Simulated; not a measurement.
# The vacancy V_Zn in ZnSe (F-43m) at charge 0, part 2 of 2

Aim: the structure, spin and electronic states of V_Zn in ZnSe (F-43m) with charge 0. The model is a cell of 54 host atoms with 1 Zn taken out.

Plane-wave PAW DFT, r2SCAN and PBEsol; relaxation and single points of a defect supercell.

So far: The starting structure; Relaxing the atoms, r2SCAN.

**2. Relaxing the atoms, r2SCAN (continued)**

Level of this step: plane-wave PAW DFT, r2SCAN; relaxation of all atoms of a defect supercell; PAW set soft_1.

The steps of the relaxation:

```tsv
step	energy less that of the first step (eV)	largest force component (eV/Å)
1	0.0000	0.7976
2	-0.5094	0.3597
3	-0.5796	0.1846
4	-0.6130	0.0494
5	-0.6137	0.0530
6	-0.6166	0.0073
```

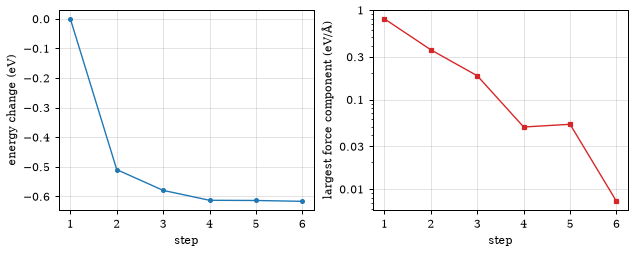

Energy and largest force along the relaxation.

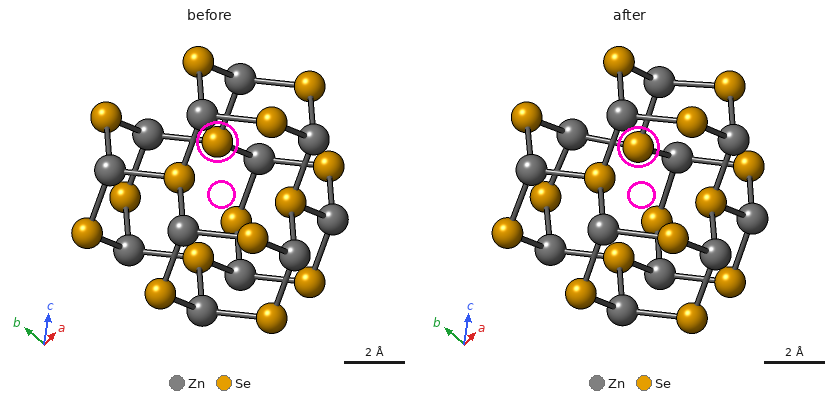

Before and after: the atoms that start within 5 Å of the centre. Se35, which moves most, is ringed if it is among them. A ring with no atom in it marks the empty centre.

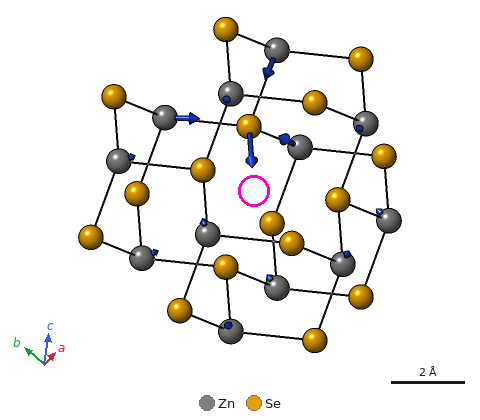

Displacements in the relaxation from the typed sites near the centre, exaggerated, the mean shift taken out; the longest in the cell stands for 0.24 Å. A ring marks the centre wherever it is empty.

The atoms that moved most (Å, from the sites as typed, ahead of the random displacement, the mean shift of all atoms taken out):

```tsv
atom	dx	dy	dz	length
Se35	-0.139	-0.138	-0.139	0.241
Zn23	-0.072	0.088	-0.071	0.134
Zn31	-0.071	-0.071	0.088	0.134
Zn52	0.087	-0.071	-0.072	0.133
Zn33	0.018	0.018	0.039	0.046
Zn29	0.017	0.038	0.018	0.046
Zn17	0.038	0.018	0.018	0.045
Zn21	-0.007	0.040	-0.012	0.042
```

The largest force component ends at 0.0073 eV/Å, within the tolerance of 0.02 eV/Å. The energy fell by 0.62 eV, counted from the randomly displaced start.

The atoms nearest to the centre after the run:

```tsv
atom	distance (Å)
Se35	2.216
Se34	2.447
Se18	2.450
Se30	2.454
Zn23	3.906
Zn52	3.909
Zn31	3.910
Zn21	3.966
Zn5	3.968
Zn50	3.970
Zn13	3.971
Zn46	3.973
Zn25	3.973
Zn33	3.977
Zn17	3.977
Zn29	3.980
```

**3. Levels and charges at this geometry**

Defect states can disperse in a cell of this size, so the energy is taken again at a 2×2×2 shifted mesh, on the relaxed structure. This run also reports how far each state near the gap is spread, and the spin density at the nuclei.

The sampling is now a 2×2×2 shifted mesh.

q0_M2.point/input.yaml reads:

```yaml
crystal:
  checkpoint: "../q0_M2.relax.run"
  host: checkpoint
basis:
  ecutwfc: 500
  xc_grid: 2
hamiltonian:
  xc: r2scan
  pseudopotentials: { kind: paw, paw: { folder: soft_1 } }
kpoints:
  mp_grid: { grid: [2, 2, 2], shift: [0.5, 0.5, 0.5] }
magnetization:
  spin_polarized: true
  initial_magnetization: 2
  spin_locking: { lock_magnetization: hard }
scf:
  occupations: { method: fermi_dirac, width: 0.01 }
  max_iter: 100
output:
  forces: true
  eigenvalues: true
  charged_corrections:
    epsilon: 7.48
    static_epsilon: 10.54
    defect_position: [0.333333, 0.666667, 0.666667]
  eigenstates: { localisation: true }
  populations: true
  efg: {}
  band_densities: [{ bands: [v1, v1] }, { bands: [c1, c1] }]
  write_density: true
  write_potential: true
  volumetric_format: npy
checkpoint:
  read: "../q0_M2.relax.run"
  write: "../q0_M2.point.run"
  compress: false
  write_wavefunctions: false
  write_every: 100000
```

Launch:

```
$ dft run input.yaml --threads 6 --pin off --max-ram 37683MiB --backend cuda --events-out ev --progress --plain --runs-dir out
```

Numbers of over 12 decimals in the logs are rounded to 6 here.

What it wrote:

```text
[...]
crystal.checkpoint: the structure is that of <dir>, a `relax` run, at its step 6: its result, under r2scan at a charge of 0 e; 53 atoms read, 0 with a starting moment; crystal.structure_sha256 for this input is
[...]
concurrent solve slots: 4 of 6 are kept, ahead of what memory takes: no pass of the eigensolver takes more rounds on 4
[...]
GPU FFT provider: cuFFT
GPU libraries: cuBLAS 13.8.2, cuFFT 12.4.0, cuSOLVER 12.3.4
Crystal: 53 atoms, lattice volume = 1227.092 Å³
Basis set: ecut = 500 eV, 30923 PW (Γ), exchange–correlation on 180×180×180 points (8 copies of the dense FFT grid, shifted against one another)
Bands: 448, of which v1, the nominal top of the filled ones, is band 372 counted from 1 (371 counted from 0)
Symmetry: 1 space group operations
[...]
k-points: 4 of 8 (time reversal used)
[...]
Stability of the state it starts from, as read at its close in the collinear treatment: not read, because the mixer in use, unlike msr1, does not test its closes by its own steps (another_mixer); its run was given moments
Starting moments: Σ|m| = 2 μB on 53 of 53 sites; this step starts from the density that it was given
[...]
GPU buffer pool allocated for 729000 grid points (all kernels)
[...]
SCF iter  15: F=-234419.463830 eV  HF=-234419.463830 eV  |F-HF|=2.62e-9  |Δ(HF+E_count)|=   1.71e-8  Δρ=6.32e-7 (↑6.25e-7 ↓6.32e-7)  dr2=2.16e-8  dr2_τ=4.33e-11  dr2_m=1.20e-10  M=2.000 μB ∫|m|=2.199 μB  ethr=5.46e-12  ⟨swp⟩=7.0  Hψ=18154  notcnv=0
SCF 1 converged in 15 iterations: F = -234419.463830 eV  dr2 = 2.16e-8
[...]
this state was not tested for a lower state beside it, because the mixer in use, unlike msr1, does not test its closes by its own steps (another_mixer; see scf.mixing.algorithm and scf.lower_state_search)
SCF converged after 15 iterations
Magnetization: 2.0000 μB (373.0000 up, 371.0000 down)
Absolute magnetization: 2.1711 μB (∫|ρ↑−ρ↓|, with the PAW one-centre terms)
[...]
Per-site moments (μB) at R_I (Å): [(0.00114822, 1.011905), (0.00835879, 1.012174), (0.00108154, 1.009847), [... 50 left out ...]
Free energy (F): -234419.463830 eV
[...]
Internal energy: -234419.463344 eV  (E = F + TS)
E sigma→0 (E₀):  -234419.463587 eV
Entropy (-TS):   -0.000486 eV (-0.009 meV/atom)
Fermi energy:    5.925354 (↑ 7.238778, ↓ 5.828900) eV
[...]
--- Forces (eV/Å), atoms counted from 1 ---
  atom   1  Zn    -0.01148267    -0.02790476    -0.02765589
  atom   2  Se     0.01204481     0.02191585     0.02178082
  [... 2 atoms left out ...]
  atom   5  Zn    -0.04974636    -0.04694159    -0.03823438
  [... 12 atoms left out ...]
  atom  18  Se     0.02352775     0.06920947     0.07172957
  [... 2 atoms left out ...]
  atom  21  Zn    -0.03550507    -0.05083872    -0.04977544
  [... 1 atom left out ...]
  atom  23  Zn     0.01790938    -0.25049962     0.01545335
  [... 6 atoms left out ...]
  atom  30  Se     0.07042357     0.02179201     0.06947824
  atom  31  Zn     0.01708685     0.01637796    -0.25164899
  [... 2 atoms left out ...]
  atom  34  Se     0.06946205     0.06905056     0.02332348
  atom  35  Se     0.10206383     0.09960689     0.09929354
  [... 14 atoms left out ...]
  atom  50  Zn    -0.05030463    -0.03516307    -0.05081730
  [... 1 atom left out ...]
  atom  52  Zn    -0.24988893     0.01733337     0.01780834
  [... 1 atom left out ...]
  max |Σ_I F_I| component: 6.10e-4 eV/Å
--- PAW observables at the nuclei: V_zz in 10²¹ V/m², potentials from the cell's mean, atoms counted from 1 ---
  [... 8 lines on atoms farther from the defect left out ...]
  atom   5  Zn V_zz =    -1.384546   η = 0.9340   by run symmetry: allowed
            electrostatic potential = -3942.392671 V   contact ρ = 169881.209893 e/Å³   contact ρ_s (e/Å³): all electrons -0.351306, valence -0.345359
  [... 24 lines on atoms farther from the defect left out ...]
  atom  18  Se V_zz =    +2.057353   η = 0.4565   by run symmetry: allowed
[...]
atom  21  Zn V_zz =    -1.406848   η = 0.9067   by run symmetry: allowed
[...]
atom  23  Zn V_zz =    -2.258479   η = 0.0826   by run symmetry: allowed
[...]
atom  30  Se V_zz =    +2.062529   η = 0.4435   by run symmetry: allowed
[...]
atom  31  Zn V_zz =    -2.261526   η = 0.0896   by run symmetry: allowed
[...]
atom  34  Se V_zz =    +2.004645   η = 0.4622   by run symmetry: allowed
[...]
atom  35  Se V_zz =    +1.935230   η = 0.0045   by run symmetry: allowed
[...]
atom  50  Zn V_zz =    -1.403323   η = 0.9034   by run symmetry: allowed
[...]
atom  52  Zn V_zz =    -2.256376   η = 0.0797   by run symmetry: allowed
[...]
--- Band table (eV; the first three rows and the last of 8) ---
[...]
[... further k-points left out ...]
--- Löwdin populations: 53 sites ---
  site symbol       q [e]    m [muB]
     0     Zn     10.7087     0.0000
     1     Se     17.1034     0.0139
  [... 2 atoms left out ...]
     4     Zn     10.7076    -0.0006
  [... 12 atoms left out ...]
    17     Se     16.9193     0.3155
  [... 2 atoms left out ...]
    20     Zn     10.7077    -0.0006
  [... 1 atom left out ...]
    22     Zn     10.7161     0.0002
  [... 6 atoms left out ...]
    29     Se     16.9192     0.3157
    30     Zn     10.7162     0.0002
  [... 2 atoms left out ...]
    33     Se     16.9196     0.3142
    34     Se     16.9121     0.2326
  [... 14 atoms left out ...]
    49     Zn     10.7077    -0.0006
  [... 1 atom left out ...]
    51     Zn     10.7161     0.0002
  [... 1 atom left out ...]
  spilling = 0.006499 (of n_electrons = 744.000000)
--- Band densities, each state counted as filled ---
  window                                       electrons  max residual (eV)  cut levels
  bands: [v1, v1]                    1.000000 + 1.000000             1.4e-4           2
  bands: [c1, c1]                    1.000000 + 1.000000             1.5e-4           2
```

The job ended after 35 s (1 × NVIDIA H100 80GB HBM3 with 6 threads of AMD EPYC 7R13 (Zen 3), shared host; peak memory 3.8 GiB).

Under r2SCAN at a 2×2×2 shifted mesh the largest force component on this structure is 0.25 eV/Å, so it isn't at rest in these settings.

States next to the filling edge at the first k-point, on the run's own zero (eigenstates.tsv). The participation number counts the atoms that a state is spread over, of 53; bands count from 0.

```tsv
spin	band	energy (eV)	occupation	participation	largest share on	share
down	365	5.390	1.00	35.3	Se18	0.05
down	366	5.515	1.00	32.7	Se8	0.07
down	367	5.515	1.00	32.7	Se45	0.07
down	368	5.630	1.00	7.7	Se35	0.32
down	369	5.780	0.99	25.0	Se34	0.13
down	370	5.781	0.99	25.0	Se18	0.10
down	371	6.161	0.00	11.8	Se34	0.23
down	372	6.162	0.00	11.7	Se30	0.22
down	373	8.526	0.00	51.0	Zn3	0.03
down	374	9.204	0.00	46.6	Zn19	0.03
down	375	9.411	0.00	40.7	Zn36	0.06
up	367	5.431	1.00	28.8	Se30	0.09
up	368	5.431	1.00	28.8	Se34	0.08
up	369	5.595	1.00	25.4	Se34	0.11
up	370	5.595	1.00	25.4	Se30	0.13
up	371	5.970	1.00	37.0	Se34	0.06
up	372	5.970	1.00	37.0	Se30	0.07
up	373	8.501	0.00	51.1	Zn3	0.03
up	374	9.192	0.00	46.6	Zn19	0.03
up	375	9.391	0.00	40.8	Zn36	0.06
up	376	9.601	0.00	46.9	Zn48	0.04
up	377	9.602	0.00	46.9	Zn40	0.04
```

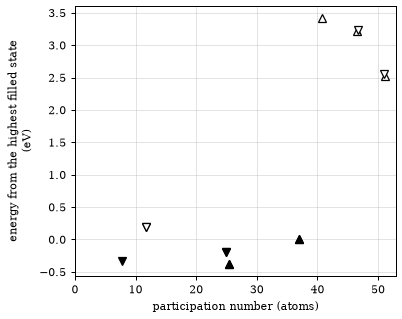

States next to the filling edge at the first k-point: energy against spread. Filled marks are occupied, open marks empty; triangles up and down are the spins.

Under r2SCAN at the first k-point of a 2×2×2 shifted mesh, the highest filled state is spin up, spread over 37 of 53 atoms, and the lowest empty one, 0.19 eV above it, is spin down, spread over 12 of 53 atoms.

Löwdin populations of the atoms near the centre, and their excess over far atoms of the same element, which can also hold differences between inequivalent host sites (the log counts sites from 0):

```tsv
atom	distance from the centre (Å)	electrons	excess
Se35	2.22	16.912	-0.168
Se34	2.45	16.920	-0.161
Se18	2.45	16.919	-0.161
Se30	2.45	16.919	-0.161
Zn23	3.91	10.716	0.009
Zn52	3.91	10.716	0.009
Zn31	3.91	10.716	0.009
Zn21	3.97	10.708	0.000
```

The largest moments in the atoms' spheres: Se30 0.17, Se18 0.17, Se34 0.17, Se35 0.13, Se41 0.06, Se20 0.06 μB.

Isotropic hyperfine couplings from the contact spin densities (Fermi contact term with core polarisation, no dipolar part), the largest:

```tsv
atom	isotope	distance from the centre (Å)	contact spin density (e/Å³)	A (MHz)
Se35	77Se	2.22	1.16	73.4
Se30	77Se	2.45	0.961	60.9
Se18	77Se	2.45	0.960	60.9
Se34	77Se	2.45	0.959	60.9
Se41	77Se	6.17	0.209	13.2
Se20	77Se	6.17	0.208	13.2
Se49	77Se	6.17	0.208	13.2
Se53	77Se	6.15	0.173	11.0
Se24	77Se	6.15	0.173	11.0
Se32	77Se	6.15	0.172	10.9
```

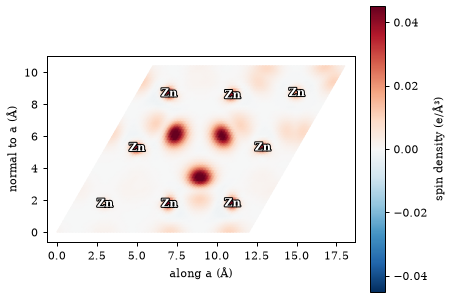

Spin density in the ac plane at fractional y = 0.667, through the centre, with atoms of Zn within 0.45 Å of it.

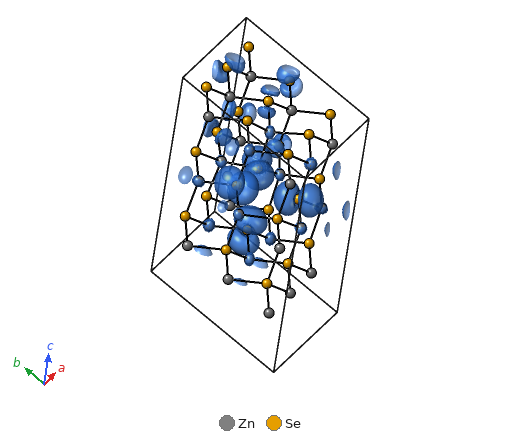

Surfaces of spin density = ±0.013 e/Å³, which hold about 50 % of the integral of its size. The two colours are the two signs.

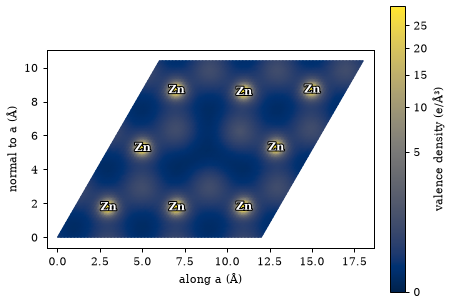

Valence density in the ac plane at fractional y = 0.667, through the centre, with atoms of Zn within 0.45 Å of it. It is the smooth field of the valence electrons, not physical close to the nuclei. The colour scale is stretched toward low values.

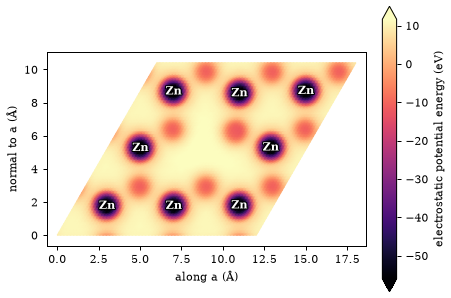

Electrostatic potential energy in the ac plane at fractional y = 0.667, through the centre, with atoms of Zn within 0.45 Å of it. With pseudopotentials it is smooth inside the atoms' cores, unlike the true potential.

**4. Single point, PBEsol**

PBEsol on the same structure is run to see how far the result rests on the functional, though not on the errors that semilocal functionals share.

q0_M2.pbesol/input.yaml reads:

```yaml
crystal:
  checkpoint: "../q0_M2.relax.run"
  host: checkpoint
basis:
  ecutwfc: 420
  xc_grid: 2
hamiltonian:
  xc: pbesol
  pseudopotentials: { kind: paw, paw: { folder: soft_1 }, xc_functional: pbe }
kpoints:
  mp_grid: { grid: [2, 2, 2], shift: [0.5, 0.5, 0.5] }
magnetization:
  spin_polarized: true
  initial_magnetization: 2
  spin_locking: { lock_magnetization: hard }
scf:
  occupations: { method: fermi_dirac, width: 0.01 }
  max_iter: 100
output:
  forces: true
  eigenvalues: true
  charged_corrections:
    epsilon: 7.48
    static_epsilon: 10.54
    defect_position: [0.333333, 0.666667, 0.666667]
checkpoint:
  write: "../q0_M2.pbesol.run"
  compress: false
  write_wavefunctions: false
  write_every: 100000
```

What it wrote:

```text
[...]
GPU FFT provider: cuFFT
GPU libraries: cuBLAS 13.8.2, cuFFT 12.4.0, cuSOLVER 12.3.4
Crystal: 53 atoms, lattice volume = 1227.092 Å³
Basis set: ecut = 420 eV, 23973 PW (Γ), exchange–correlation on 162×162×162 points (8 copies of the dense FFT grid, shifted against one another)
Bands: 448, of which v1, the nominal top of the filled ones, is band 372 counted from 1 (371 counted from 0)
Symmetry: 1 space group operations
[...]
k-points: 4 of 8 (time reversal used)
[...]
Starting moments: Σ|m| = 2 μB on 3 of 53 sites
[...]
GPU buffer pool allocated for 531441 grid points (all kernels)
[...]
SCF iter   1: F=—  HF=-231799.787420 eV  |F-HF|=—  |Δ(HF+E_count)|=         —  Δρ=3.49e-2 (↑3.49e-2 ↓3.22e-2)  dr2=3.10e1  dr2_m=2.62e0  M=2.000 μB ∫|m|=2.031 μB  β_m=0.30  ethr=3.10e-3  ⟨swp⟩=5.0  Hψ=13191  notcnv=0  defer=355
[...]
atom   1  Zn    -0.01251115    -0.02734368    -0.02710100
  atom   2  Se     0.01395854     0.01764612     0.01751202
  [... 2 atoms left out ...]
  atom   5  Zn    -0.05036218    -0.04694435    -0.08237906
  [... 12 atoms left out ...]
  atom  18  Se     0.01228888     0.08716353     0.08973841
  [... 2 atoms left out ...]
  atom  21  Zn    -0.07951533    -0.05086745    -0.05023625
  [... 1 atom left out ...]
  atom  23  Zn     0.02102562    -0.20920090     0.01865103
  [... 6 atoms left out ...]
  atom  30  Se     0.08844918     0.01059847     0.08750699
  atom  31  Zn     0.02019470     0.01953883    -0.21035741
  [... 2 atoms left out ...]
  atom  34  Se     0.08763779     0.08726404     0.01200859
  atom  35  Se     0.07217353     0.06989742     0.06974875
  [... 14 atoms left out ...]
  atom  50  Zn    -0.05032441    -0.07919329    -0.05127185
  [... 1 atom left out ...]
  atom  52  Zn    -0.20860163     0.02047728     0.02092511
  [... 1 atom left out ...]
  max |Σ_I F_I| component: 4.28e-6 eV/Å
--- Band table (eV; the first three rows and the last of 8) ---
[...]
[... further k-points left out ...]
[key lines of the parts left out:]
SCF converged after 13 iterations
Magnetization: 2.0000 μB (373.0000 up, 371.0000 down)
Free energy (F): -231790.166548 eV
Fermi energy:    6.096943 (↑ 7.131528, ↓ 5.974099) eV
```

Wall time 8.1 s (1 × NVIDIA H100 80GB HBM3 with 6 threads); peak memory 1.6 GiB; 19 s of CPU time.

Under PBEsol at a 2×2×2 shifted mesh the largest force component on this structure is 0.21 eV/Å, so it isn't at rest in these settings.

The largest moments in the atoms' spheres: Se30 0.15, Se18 0.15, Se34 0.15, Se35 0.12, Se41 0.06, Se20 0.06 μB.

From the caveats of place-levels on the r2SCAN run of this state at a 2×2×2 shifted mesh, each cut to its opening words:

- charge 0 (2 μB): its alignment with the host at atomic sites is doubtful: the mean over the far sites moves by -0.1442 eV from their farther parts to their nearer, more than [...]
- charge 0 (2 μB): its moments are held at its close (magnetization.spin_locking), by a field of 0.044 eV a Bohr magneton, and its energy and levels are of the state that this [...]
- charge 0 (2 μB): flagged: stability check not made

**5. Results**

| Property | Result |
| --- | --- |
| charge | 0 |
| total moment | 2.00 μB, locked in the input |
| energy over the lowest state of this charge, uncorrected | 0.04 eV |
| energy gained in the first finished relaxation of this state as set up | 0.62 eV, from the randomly displaced start |
| largest displacement from the ideal sites (r2SCAN) | 0.24 Å |
| atoms nearest to the centre (r2SCAN) | Se 2.22, Se 2.45, Se 2.45, Se 2.45, Zn 3.91, Zn 3.91, Zn 3.91, Zn 3.97, Zn 3.97 Å |
| highest filled state at the first k-point | spin up, spread over 37 of 53 atoms |
| lowest empty state at the first k-point | 0.19 eV above it, spin down, spread over 12 of 53 atoms |
| largest moment in an atom's sphere | 0.17 μB on Se30; 2 others come within a tenth of that |
| largest moment in an atom's sphere | 0.15 μB on Se30; 2 others come within a tenth of that |

In words: At charge 0 the cell relaxes by 0.62 eV from its start (a figure that depends in part on that start) in its first finished relaxation; after the last one (r2SCAN) atoms stand up to 0.24 Å from the ideal sites; at the first k-point the highest filled state is spread over 37 of 53 atoms and the lowest empty one lies 0.19 eV above it. place-levels (r2SCAN) holds charge 0 at 0 μB (lowest) and 2 μB (0.04 eV over the lowest), and puts (+1/0) at -0.04 eV (with band filling) and (0/−1) at 0.15 eV above the valence top, with a gap of 1.86 eV. Another run of this charge, with another spin or start, lies 0.04 eV lower under r2SCAN at a 2×2×2 shifted mesh, a margin that sampling or further relaxation can turn. The energy fell by 0.617 eV from the randomly displaced start; against the sites as typed, Se35 ends farthest off, by 0.24 Å, once the mean shift is taken out. Under r2SCAN at a 2×2×2 shifted mesh the largest force component on this structure is 0.25 eV/Å, so it isn't at rest in these settings. Under r2SCAN the spin or a carrier reads as spread out; as far as it is, those hyperfine couplings shrink as the cell grows and aren't those of a centre alone. Limits: r2SCAN makes the gap too small and tends to spread out bound carriers; force components of up to 0.25 eV/Å remain in a run at the final settings.

[Logs are printed without paths, hosts, clocks, repeated set-up lines and the standing remarks that a program may print on its own settings, such as how far it seeks lower states.]

[Hosts, paths, dates, database ids (printed as entryN), source tags and the programs' standing remarks are cut or masked in the printed files.]

[A defect's name tells the site on which it was built; relaxed atoms can leave that site.]

[For some hosts the program warned that the k-mesh of the response run may be too coarse for force constants and the static dielectric constant; such warnings are not shown here.]
